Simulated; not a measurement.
System: Ba₂HN, space group R-3m (No. 166).

The given structure:
```
CELL_PARAMETERS angstrom
2.01300 1.16221 6.83100
-2.01300 1.16221 6.83100
0.00000 -2.32441 6.83100
ATOMIC_POSITIONS crystal
Ba 0.24004 0.24004 0.24004
Ba 0.75996 0.75996 0.75996
H 0.00000 0.00000 0.00000
N 0.50000 0.50000 0.50000
```

How it was computed, with an electronic-structure code: biaxial strain in the xy plane and strain along z of a crystal, fractional coordinates fixed, by plane-wave density functional theory with PAW datasets, free energies less that of the undisturbed cell. Level: PBE, no spin polarisation.

wave cutoff 420 eV; k mesh 9×9×9; occupations Gaussian; smearing width 0.05 eV; k shift (0, 0, 0) (mesh steps); start as given.

Predict the map of the energy change over strain zz and strain xx = yy. The grid: strain zz −0.05, 0, 0.05 ; strain xx = yy −0.05, 0, 0.05.

At the origin the energy is lower than all eight neighbouring grid points, so a minimum lies at or close to the given structure. The energy change is least, 0.00 meV/atom, at strain zz of 0 and strain xx = yy of 0, and largest, 92.89 meV/atom, at strain zz of −0.05 and strain xx = yy of −0.05. Near the origin the softest direction lies along strain zz, turned by about 22° so that strain xx = yy takes the opposite sign; the curvature across the valley is 3.8 times that along it.

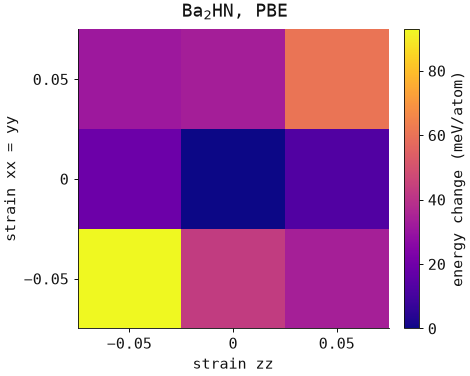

Limits of the calculation: odd k mesh can miss points on the zone edge; reference crystal is not relaxed.

Cost: 9 of the runs behind this (PBE single point; inputs of 4 atoms) took 7.9 to 14 s of wall time each (median 10 s), on 1 to 2 threads of Arm Neoverse N1 (where recorded). Launch command of the longest: `dft run input.yaml --threads 1 --pin off --max-ram 1228MiB --backend cpu --events-out ev --progress --plain --runs-dir out`. Some hosts were shared, and the program was a development build.
